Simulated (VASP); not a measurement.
# FeI₂: crystal structure

FeI₂ in the monoclinic space group C2/m, with a = 6.933 Å, b = 4.126 Å, c = 6.937 Å and β = 90.4°. This is the relaxed structure, by r²SCAN in VASP.

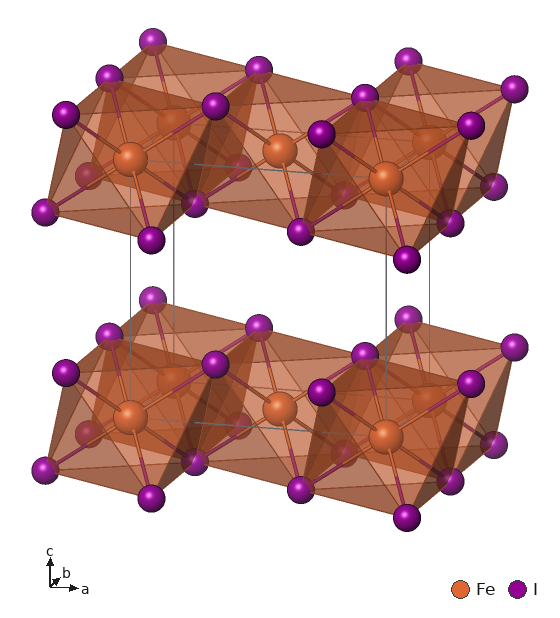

The Fe atoms sit inside the shaded polyhedra. The frame is the conventional cell. Atoms beyond the cell are drawn where they complete the neighbours of those inside.

Around each Fe lie six I, at the corners of an octahedron, 2.80–2.86 Å away. The FeI₆ octahedra share edges with one another. Each I is bound to three Fe. The bonds drawn link the atoms into layers; none run from one layer to the next.

With 2 formula units in a cell of 198.4 Å³ the density is 5.18 g/cm³. The relaxed cell's volume is 4.0 % larger than the measured one.

Measured cost: 8.7 min on 8 MPI ranks of AMD EPYC 7R43 (Zen 3), shared host (VASP, cell relaxation, r2SCAN, spin-polarised, FeI2, 6 atoms, k-mesh 6×6×3, cutoff 400 eV).
